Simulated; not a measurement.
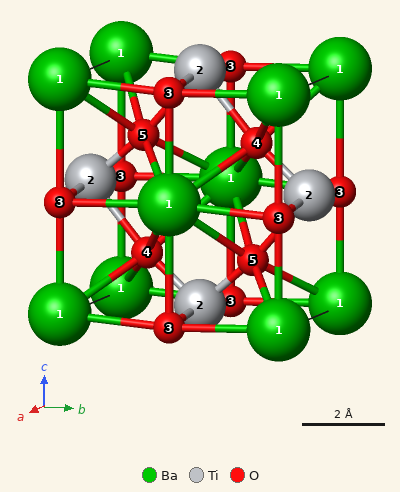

Fig. 1: The structure as given in the input (ball-and-stick view of the cell 2 times as large as that of the calculation, set on its symmetry axes, seen slightly off an axis; atoms are numbered from 1 in the order of the input).

# Geometry relaxation, with input and output: BaTiO3 (part 1 of 2)

System: BaTiO3 (Amm2, 5 atoms in the cell).
Method: DFT PBE, scalar-relativistic, plane waves, PAW, no spin polarisation.

The structure derives from an entry of the Crystallography Open Database. It belongs to a series of runs on one base structure; here: cell and atoms relaxed tightly for response. Figures and captions count atoms from 1; the log counts them from 0 in places.

Input file
```yaml
crystal:
  lattice:
    - [3.9723905846, 0.0, 0.0]
    - [0.0, 2.8905577522, 2.9158992937]
    - [0.0, -2.8905577522, 2.9158992937]
  atoms:
    - { symbol: Ba, position: [0.0, 0.0115969519, 0.0115969519] }
    - { symbol: Ti, position: [0.5, 0.5278060062, 0.5278060062] }
    - { symbol: O, position: [0.0, 0.4872863794, 0.4872863794] }
    - { symbol: O, position: [0.5, 0.4931620051, 0.9763686573] }
    - { symbol: O, position: [0.5, 0.9763686573, 0.4931620051] }
basis:
  ecutwfc: 420
kpoints:
  mp_grid: { grid: [8, 8, 8] }
hamiltonian:
  xc: pbe
scf:
  occupations: { method: fixed }
output:
  forces: true
  stress: true
  eigenvalues: true
relax:
  adjacent_minimum: "off"
  f_tol: 0.001
  max_steps: 60
  cell: { stress_tol: 0.01 }
```

Hardware: 4 threads of Arm Neoverse V1, 24 GiB of memory available, shared host.

Launch command:
```bash
dft run input.yaml --threads 4 --pin off --max-ram 12288MiB --backend cpu --events-out ev --progress --plain --runs-dir out
```

What the program printed
```
Engine: dft, aarch64-unknown-linux-gnu
Pseudopotentials: kind: paw
Pseudopotential: Ba, paw, valence charge 10, recommended cutoff 420 eV (normal), Ba.paw
Pseudopotential: Ti, paw, valence charge 12, recommended cutoff 420 eV (normal), Ti.paw
Pseudopotential: O, paw, valence charge 6, recommended cutoff 420 eV (normal), O.paw
Functional definition: PBE
  parameter kappa = 0.804
  parameter beta = 0.06672455060314922
  exchange = pbe_x(kappa = kappa, mu = beta*pi^2/3)
  correlation = pbe_c(beta = beta)
Crystal: 5 atoms, lattice volume = 66.963 Å³
Basis set: ecut = 420 eV, 1333 PW (Γ), exchange–correlation on 54×60×60 points (8 copies of the dense FFT grid, shifted against one another)
Bands: 25, of which v1, the nominal top of the filled ones, is band 20 counted from 1 (19 counted from 0)
Symmetry: 4 space group operations
Space group: Amm2 (ITA 38), of the structure as read, at distance tolerance 4.1e-5 Å
k-points: 105 of 512 (time reversal used)
Non-local potential: Ba, projectors of the file, l = 0: 3, l = 1: 2, l = 2: 2, l = 3: 2
Non-local potential: Ti, projectors of the file, l = 0: 3, l = 1: 2, l = 2: 3, l = 3: 1
Non-local potential: O, projectors of the file, l = 0: 2, l = 1: 2, l = 2: 1
PAW form: soft (Blöchl's): semilocal exchange-correlation on the pseudo side does not see the compensation charge
PAW one-centre angular grid: Ba, 194 points (default); XC on 64 Gauss nodes
PAW one-centre angular grid: Ti, 590 points (default); XC on 64 Gauss nodes
PAW one-centre angular grid: O, 110 points (default); XC on 64 Gauss nodes
Initial density: superposition of atomic densities (neutral atoms: chi_scale 0, normalization atom), corrected by the library's trained network
Initial wavefunctions: pseudopotential atomic-orbital guess
Functional: x = pbe(κ = 0.804, μ = 0.2195149727645171), c = pbe(β = 0.06672455060314922)
SCF iter   1: F=—  HF=-10159.629502 eV  |F-HF|=—  |Δ(HF+E_count)|=         —  Δρ=1.41e-3  dr2=6.86e-4  ethr=1.77e-3  ⟨swp⟩=4.6  Hψ=11150  notcnv=0  defer=228
preconditioner: auto → Resta (q_TF=auto, 2.504 Å⁻¹)  ε∞=5.5  [insulator: Δε(μ)=2.375 eV  Ē_g=12.036 eV  n_scr=18 (ndim 8)  ℏωp=25.7 eV  f_vac=0.000  ε∞_Penn≈5.5]
SCF iter   2: F=—  HF=-10159.629963 eV  |F-HF|=—  |Δ(HF+E_count)|=   4.62e-4  Δρ=8.08e-4  dr2=2.44e-4  ethr=1.71e-6  ⟨swp⟩=2.0  Hψ=5778  notcnv=0  defer=312
SCF iter   3: F=—  HF=-10159.630078 eV  |F-HF|=—  |Δ(HF+E_count)|=   1.15e-4  Δρ=4.46e-4  dr2=6.04e-5  ethr=6.09e-7  ⟨swp⟩=2.0  Hψ=3675  notcnv=0  defer=315
SCF iter   4: F=—  HF=-10159.630093 eV  |F-HF|=—  |Δ(HF+E_count)|=   1.50e-5  Δρ=2.12e-4  dr2=1.67e-5  ethr=1.51e-7  ⟨swp⟩=3.0  Hψ=4909  notcnv=0  defer=123
SCF iter   5: F=—  HF=-10159.630109 eV  |F-HF|=—  |Δ(HF+E_count)|=   1.63e-5  Δρ=5.20e-5  dr2=1.69e-6  ethr=4.18e-8  ⟨swp⟩=2.0  Hψ=3479  notcnv=0  defer=151
SCF iter   6: F=—  HF=-10159.630110 eV  |F-HF|=—  |Δ(HF+E_count)|=   7.37e-7  Δρ=1.55e-5  dr2=1.81e-7  ethr=4.21e-9  ⟨swp⟩=2.7  Hψ=4880  notcnv=0  defer=191
SCF iter   7: F=-10159.630110 eV  HF=-10159.630110 eV  |F-HF|=5.30e-9  |Δ(HF+E_count)|=   7.95e-8  Δρ=4.22e-6  dr2=1.34e-8  ethr=2.50e-10  ⟨swp⟩=10.4  Hψ=14812  notcnv=0
SCF 1 converged in 7 iterations: F = -10159.630110 eV  dr2 = 1.34e-8
  greatest PAW one-centre occupation: 0.999 electrons in one spin orbital (limit 2), on the Ti atom at site 1 (counted from 0), in its partial waves of l = 0
relax step   1: F+E_penalty+E_count = -10159.63011020 eV  Δ(F+E_penalty+E_count) = +0.000e0 eV  max|allowed force component| = 1.751e-3 eV/Å  Δτ_max = 0.0000 Å  P = +0.010 GPa  Ω = 66.963 Å³  (7 SCF iters, dr2 threshold 1.00e-7 eV, accepted)
Crystal: 5 atoms, lattice volume = 66.970 Å³
Initial density: handed on by an earlier stage of this run
Initial wavefunctions: those handed on with the density
iter 1 solved again at ethr=6.43e-10 eV; its pass at ethr=3.10e-3 eV (dr2=2.57e-7 eV) is discarded
SCF iter   1: F=—  HF=-10159.630150 eV  |F-HF|=—  |Δ(HF+E_count)|=         —  Δρ=2.91e-5  dr2=2.70e-7  ethr=6.43e-10  ⟨swp⟩=2.3  Hψ=11495  notcnv=0  defer=69
preconditioner: auto → Resta (q_TF=auto, 2.504 Å⁻¹)  ε∞=5.5  [insulator: Δε(μ)=2.390 eV  Ē_g=12.046 eV  n_scr=18 (ndim 8)  ℏωp=25.7 eV  f_vac=0.000  ε∞_Penn≈5.5]
SCF iter   2: F=—  HF=-10159.630090 eV  |F-HF|=—  |Δ(HF+E_count)|=   6.03e-5  Δρ=1.45e-5  dr2=1.05e-7  ethr=6.43e-10  ⟨swp⟩=2.6  Hψ=4743  notcnv=0  defer=69
SCF iter   3: F=—  HF=-10159.630090 eV  |F-HF|=—  |Δ(HF+E_count)|=   2.38e-9  Δρ=8.13e-6  dr2=3.38e-8  ethr=2.62e-10  ⟨swp⟩=2.1  Hψ=3587  notcnv=0  defer=69
SCF iter   4: F=—  HF=-10159.630090 eV  |F-HF|=—  |Δ(HF+E_count)|=   1.55e-9  Δρ=3.04e-6  dr2=5.39e-9  ethr=8.45e-11  ⟨swp⟩=2.0  Hψ=4180  notcnv=0  defer=69
SCF iter   5: F=-10159.630090 eV  HF=-10159.630090 eV  |F-HF|=1.24e-10  |Δ(HF+E_count)|=  1.84e-10  Δρ=1.34e-6  dr2=6.94e-10  ethr=3.20e-12  ⟨swp⟩=5.5  Hψ=14135  notcnv=0
SCF 2 converged in 5 iterations: F = -10159.630090 eV  dr2 = 6.94e-10
relax step   2: F+E_penalty+E_count = -10159.63009006 eV  Δ(F+E_penalty+E_count) = +2.014e-5 eV  max|allowed force component| = 1.253e-3 eV/Å  Δτ_max = 0.0003 Å  P = -0.003 GPa  Ω = 66.970 Å³  energy of the carried Pulay correction = -2.164e-5 eV  (5 SCF iters, dr2 threshold 1.28e-9 eV, accepted)
iter 1 solved again at ethr=3.88e-10 eV; its pass at ethr=3.10e-3 eV (dr2=1.55e-7 eV) is discarded
SCF iter   1: F=—  HF=-10159.630151 eV  |F-HF|=—  |Δ(HF+E_count)|=         —  Δρ=2.34e-5  dr2=1.79e-7  ethr=3.88e-10  ⟨swp⟩=2.1  Hψ=11482  notcnv=0
SCF iter   2: F=—  HF=-10159.630091 eV  |F-HF|=—  |Δ(HF+E_count)|=   6.00e-5  Δρ=1.24e-5  dr2=8.56e-8  ethr=3.88e-10  ⟨swp⟩=2.9  Hψ=4865  notcnv=0
SCF iter   3: F=—  HF=-10159.630091 eV  |F-HF|=—  |Δ(HF+E_count)|=   4.50e-9  Δρ=7.29e-6  dr2=2.67e-8  ethr=2.14e-10  ⟨swp⟩=2.1  Hψ=3835  notcnv=0
SCF iter   4: F=—  HF=-10159.630091 eV  |F-HF|=—  |Δ(HF+E_count)|=  8.35e-10  Δρ=3.31e-6  dr2=7.39e-9  ethr=6.67e-11  ⟨swp⟩=2.0  Hψ=4153  notcnv=0
SCF iter   5: F=—  HF=-10159.630091 eV  |F-HF|=—  |Δ(HF+E_count)|=  6.91e-10  Δρ=1.91e-6  dr2=2.54e-9  ethr=1.85e-11  ⟨swp⟩=2.2  Hψ=4150  notcnv=0
SCF iter   6: F=-10159.630091 eV  HF=-10159.630091 eV  |F-HF|=4.55e-11  |Δ(HF+E_count)|=  2.46e-10  Δρ=7.78e-7  dr2=2.73e-10  ethr=1.57e-12  ⟨swp⟩=5.9  Hψ=13403  notcnv=0
SCF 3 converged in 6 iterations: F = -10159.630091 eV  dr2 = 2.73e-10
relax step   3: F+E_penalty+E_count = -10159.63009061 eV  Δ(F+E_penalty+E_count) = -5.432e-7 eV  max|allowed force component| = 1.031e-3 eV/Å  Δτ_max = 0.0003 Å  P = -0.001 GPa  Ω = 66.970 Å³  energy of the carried Pulay correction = -2.165e-5 eV  (6 SCF iters, dr2 threshold 6.28e-10 eV, accepted)
Crystal: 5 atoms, lattice volume = 66.973 Å³
iter 1 solved again at ethr=1.08e-9 eV; its pass at ethr=3.10e-3 eV (dr2=4.31e-7 eV) is discarded
SCF iter   1: F=—  HF=-10159.630140 eV  |F-HF|=—  |Δ(HF+E_count)|=         —  Δρ=2.83e-5  dr2=4.69e-7  ethr=1.08e-9  ⟨swp⟩=2.0  Hψ=11445  notcnv=0  defer=28
preconditioner: auto → Resta (q_TF=auto, 2.504 Å⁻¹)  ε∞=5.5  [insulator: Δε(μ)=2.391 eV  Ē_g=12.046 eV  n_scr=18 (ndim 8)  ℏωp=25.7 eV  f_vac=0.000  ε∞_Penn≈5.5]
SCF iter   2: F=—  HF=-10159.630081 eV  |F-HF|=—  |Δ(HF+E_count)|=   5.98e-5  Δρ=1.36e-5  dr2=1.63e-7  ethr=1.08e-9  ⟨swp⟩=2.5  Hψ=4715  notcnv=0  defer=28
SCF iter   3: F=—  HF=-10159.630081 eV  |F-HF|=—  |Δ(HF+E_count)|=   2.83e-8  Δρ=7.66e-6  dr2=4.87e-8  ethr=4.08e-10  ⟨swp⟩=2.3  Hψ=3863  notcnv=0  defer=28
SCF iter   4: F=—  HF=-10159.630081 eV  |F-HF|=—  |Δ(HF+E_count)|=   1.06e-8  Δρ=2.43e-6  dr2=2.78e-9  ethr=1.22e-10  ⟨swp⟩=2.0  Hψ=4204  notcnv=0  defer=28
SCF iter   5: F=—  HF=-10159.630081 eV  |F-HF|=—  |Δ(HF+E_count)|=  2.33e-10  Δρ=1.31e-6  dr2=8.10e-10  ethr=6.95e-12  ⟨swp⟩=2.1  Hψ=4042  notcnv=0  defer=28
SCF iter   6: F=—  HF=-10159.630081 eV  |F-HF|=—  |Δ(HF+E_count)|=  3.97e-10  Δρ=1.28e-6  dr2=1.04e-9  ethr=2.03e-12  ⟨swp⟩=2.0  Hψ=4096  notcnv=0  defer=28
SCF iter   7: F=-10159.630081 eV  HF=-10159.630081 eV  |F-HF|=5.46e-12  |Δ(HF+E_count)|=  1.24e-10  Δρ=1.21e-7  dr2=6.83e-12  ethr=1.00e-12  ⟨swp⟩=6.2  Hψ=14093  notcnv=0
SCF 4 converged in 7 iterations: F = -10159.630081 eV  dr2 = 6.83e-12
relax step   4: F+E_penalty+E_count = -10159.63008059 eV  Δ(F+E_penalty+E_count) = +1.001e-5 eV  max|allowed force component| = 2.458e-3 eV/Å  Δτ_max = 0.0003 Å  P = -0.001 GPa  Ω = 66.973 Å³  energy of the carried Pulay correction = -3.180e-5 eV  (7 SCF iters, dr2 threshold 6.64e-11 eV, accepted)
iter 1 solved again at ethr=1.49e-10 eV; its pass at ethr=3.10e-3 eV (dr2=5.95e-8 eV) is discarded
SCF iter   1: F=—  HF=-10159.630139 eV  |F-HF|=—  |Δ(HF+E_count)|=         —  Δρ=1.59e-5  dr2=1.13e-7  ethr=1.49e-10  ⟨swp⟩=3.0  Hψ=12195  notcnv=0
SCF iter   2: F=—  HF=-10159.630079 eV  |F-HF|=—  |Δ(HF+E_count)|=   5.98e-5  Δρ=8.86e-6  dr2=4.39e-8  ethr=1.49e-10  ⟨swp⟩=3.1  Hψ=5151  notcnv=0
SCF iter   3: F=—  HF=-10159.630079 eV  |F-HF|=—  |Δ(HF+E_count)|=   4.19e-9  Δρ=4.71e-6  dr2=1.05e-8  ethr=1.10e-10  ⟨swp⟩=2.1  Hψ=3689  notcnv=0
SCF iter   4: F=—  HF=-10159.630079 eV  |F-HF|=—  |Δ(HF+E_count)|=  6.37e-10  Δρ=2.00e-6  dr2=2.89e-9  ethr=2.64e-11  ⟨swp⟩=2.1  Hψ=4373  notcnv=0
SCF iter   5: F=—  HF=-10159.630079 eV  |F-HF|=—  |Δ(HF+E_count)|=  3.17e-10  Δρ=9.22e-7  dr2=5.99e-10  ethr=7.22e-12  ⟨swp⟩=2.1  Hψ=3940  notcnv=0
SCF iter   6: F=-10159.630079 eV  HF=-10159.630079 eV  |F-HF|=3.64e-12  |Δ(HF+E_count)|=  7.28e-11  Δρ=3.37e-7  dr2=6.37e-11  ethr=1.00e-12  ⟨swp⟩=6.9  Hψ=12602  notcnv=0
SCF 5 converged in 6 iterations: F = -10159.630079 eV  dr2 = 6.37e-11
relax step   5: F+E_penalty+E_count = -10159.63007923 eV  Δ(F+E_penalty+E_count) = +1.364e-6 eV  max|allowed force component| = 1.222e-3 eV/Å  Δτ_max = 0.0001 Å  P = -0.001 GPa  Ω = 66.973 Å³  energy of the carried Pulay correction = -3.336e-5 eV  (6 SCF iters, dr2 threshold 3.78e-10 eV, accepted)
Crystal: 5 atoms, lattice volume = 66.978 Å³
iter 1 solved again at ethr=3.04e-9 eV; its pass at ethr=3.10e-3 eV (dr2=1.22e-6 eV) is discarded
SCF iter   1: F=—  HF=-10159.630124 eV  |F-HF|=—  |Δ(HF+E_count)|=         —  Δρ=4.62e-5  dr2=1.31e-6  ethr=3.04e-9  ⟨swp⟩=2.8  Hψ=11477  notcnv=0  defer=91
preconditioner: auto → Resta (q_TF=auto, 2.504 Å⁻¹)  ε∞=5.5  [insulator: Δε(μ)=2.392 eV  Ē_g=12.047 eV  n_scr=18 (ndim 8)  ℏωp=25.7 eV  f_vac=0.000  ε∞_Penn≈5.5]
SCF iter   2: F=—  HF=-10159.630064 eV  |F-HF|=—  |Δ(HF+E_count)|=   6.00e-5  Δρ=2.45e-5  dr2=2.76e-7  ethr=3.04e-9  ⟨swp⟩=2.1  Hψ=4611  notcnv=0  defer=91
SCF iter   3: F=—  HF=-10159.630064 eV  |F-HF|=—  |Δ(HF+E_count)|=   4.27e-8  Δρ=1.20e-5  dr2=8.01e-8  ethr=6.91e-10  ⟨swp⟩=2.0  Hψ=3947  notcnv=0  defer=91
SCF iter   4: F=—  HF=-10159.630064 eV  |F-HF|=—  |Δ(HF+E_count)|=   9.07e-9  Δρ=4.99e-6  dr2=1.30e-8  ethr=2.00e-10  ⟨swp⟩=2.0  Hψ=3134  notcnv=0  defer=91
SCF iter   5: F=—  HF=-10159.630064 eV  |F-HF|=—  |Δ(HF+E_count)|=   1.76e-9  Δρ=2.04e-6  dr2=1.76e-9  ethr=3.25e-11  ⟨swp⟩=2.0  Hψ=4155  notcnv=0  defer=91
SCF iter   6: F=—  HF=-10159.630064 eV  |F-HF|=—  |Δ(HF+E_count)|=  1.06e-10  Δρ=8.92e-7  dr2=3.13e-10  ethr=4.39e-12  ⟨swp⟩=2.0  Hψ=3572  notcnv=0  defer=91
SCF iter   7: F=-10159.630064 eV  HF=-10159.630064 eV  |F-HF|=9.09e-12  |Δ(HF+E_count)|=  1.09e-10  Δρ=1.96e-7  dr2=2.33e-11  ethr=1.00e-12  ⟨swp⟩=7.1  Hψ=13020  notcnv=0
SCF 6 converged in 7 iterations: F = -10159.630064 eV  dr2 = 2.33e-11
relax step   6: F+E_penalty+E_count = -10159.63006387 eV  Δ(F+E_penalty+E_count) = +1.536e-5 eV  max|allowed force component| = 2.220e-3 eV/Å  Δτ_max = 0.0003 Å  P = +0.004 GPa  Ω = 66.978 Å³  energy of the carried Pulay correction = -4.852e-5 eV  (7 SCF iters, dr2 threshold 9.33e-11 eV, rejected (line search))
Crystal: 5 atoms, lattice volume = 66.975 Å³
iter 1 solved again at ethr=1.83e-9 eV; its pass at ethr=3.10e-3 eV (dr2=7.33e-7 eV) is discarded
SCF iter   1: F=—  HF=-10159.630133 eV  |F-HF|=—  |Δ(HF+E_count)|=         —  Δρ=3.31e-5  dr2=7.54e-7  ethr=1.83e-9  ⟨swp⟩=2.9  Hψ=11565  notcnv=0
SCF iter   2: F=—  HF=-10159.630073 eV  |F-HF|=—  |Δ(HF+E_count)|=   5.99e-5  Δρ=2.25e-5  dr2=2.83e-7  ethr=1.83e-9  ⟨swp⟩=2.8  Hψ=4757  notcnv=0
SCF iter   3: F=—  HF=-10159.630073 eV  |F-HF|=—  |Δ(HF+E_count)|=   4.32e-8  Δρ=9.72e-6  dr2=3.72e-8  ethr=7.07e-10  ⟨swp⟩=2.4  Hψ=3927  notcnv=0
SCF iter   4: F=—  HF=-10159.630073 eV  |F-HF|=—  |Δ(HF+E_count)|=   2.77e-9  Δρ=2.87e-6  dr2=4.28e-9  ethr=9.31e-11  ⟨swp⟩=2.7  Hψ=4486  notcnv=0
SCF iter   5: F=—  HF=-10159.630073 eV  |F-HF|=—  |Δ(HF+E_count)|=  2.91e-10  Δρ=1.33e-6  dr2=9.90e-10  ethr=1.07e-11  ⟨swp⟩=2.0  Hψ=3940  notcnv=0
SCF iter   6: F=—  HF=-10159.630073 eV  |F-HF|=—  |Δ(HF+E_count)|=  1.20e-10  Δρ=5.81e-7  dr2=1.19e-10  ethr=2.47e-12  ⟨swp⟩=2.0  Hψ=3822  notcnv=0
SCF iter   7: F=—  HF=-10159.630073 eV  |F-HF|=—  |Δ(HF+E_count)|=  5.82e-11  Δρ=1.23e-7  dr2=6.09e-12  ethr=1.00e-12  ⟨swp⟩=1.2  Hψ=2539  notcnv=0
SCF iter   8: F=-10159.630073 eV  HF=-10159.630073 eV  |F-HF|=1.82e-12  |Δ(HF+E_count)|=  1.82e-12  Δρ=2.28e-8  dr2=2.58e-13  ethr=1.00e-12  ⟨swp⟩=7.8  Hψ=14631  notcnv=0
SCF 7 converged in 8 iterations: F = -10159.630073 eV  dr2 = 2.58e-13
relax step   7: F+E_penalty+E_count = -10159.63007264 eV  Δ(F+E_penalty+E_count) = +6.585e-6 eV  max|allowed force component| = 1.501e-5 eV/Å  Δτ_max = 0.0001 Å  P = -0.000 GPa  Ω = 66.975 Å³  energy of the carried Pulay correction = -4.003e-5 eV  (8 SCF iters, accepted)
Initial wavefunctions: pseudopotential atomic-orbital guess (no wavefunctions were taken with the density)
iter 1 solved again at ethr=1.12e-8 eV; its pass at ethr=3.10e-3 eV (dr2=4.47e-6 eV) is discarded
```

Time and hardware: the PBE cell relaxation behind this (5 atoms in its input) took 43 s (wall time) on 4 threads of Arm Neoverse V1. The machine was shared, and the program was a development build.
